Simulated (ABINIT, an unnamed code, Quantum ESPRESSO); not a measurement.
# One crystal, three programs: phonons of Pt

Pt, cubic, space group Fm3̄m (No. 225). All runs use LDA. The cells differ a little: a = 3.893 Å (unnamed code), a = 3.893 Å (ABINIT) and a = 3.889 Å (Quantum ESPRESSO).

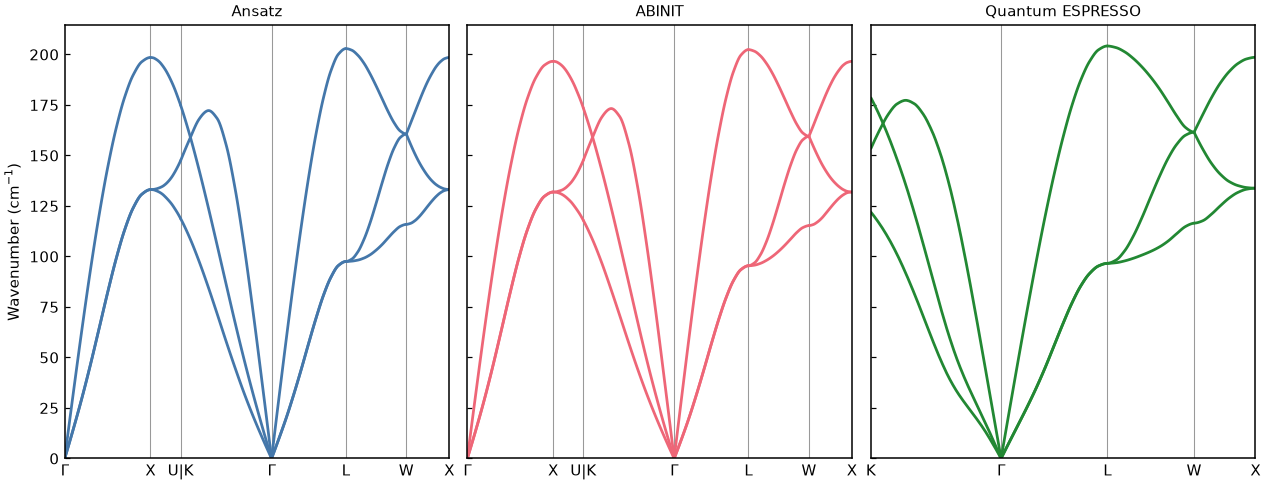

| branch at L | unnamed code (cm⁻¹) | ABINIT (cm⁻¹) | Quantum ESPRESSO (cm⁻¹) |
| --- | --- | --- | --- |
| 1 | 97.5 | 95.4 | 96.6 |
| 2 | 97.5 | 95.4 | 96.6 |
| 3 | 203 | 202 | 204 |

The largest difference at the labelled points that lie on all the meshes is 2.1 cm⁻¹, at L between the unnamed code and ABINIT: 1.0 % of the highest frequency. Besides the program, at least the smearing, the k-point meshes and the mesh or supercell behind the force constants differ between the runs. At points that aren't on all the meshes interpolation adds differences of its own.

Values given without a source come from calculations.

Measured cost (LDA, Pt, 1 atom), on shared hosts:

| program | run | k-mesh | cutoff | q-mesh | hardware | wall time |
| --- | --- | --- | --- | --- | --- | --- |
| unnamed code | DFPT phonons | 16×16×16 | 1034 eV | 4×4×4 | 8 threads of Arm Neoverse N1 | 2.4 min |

Each time is that of one step. Some steps read the files of earlier runs, which need not all be listed here.

[This study's Quantum ESPRESSO runs used version 7.5.]
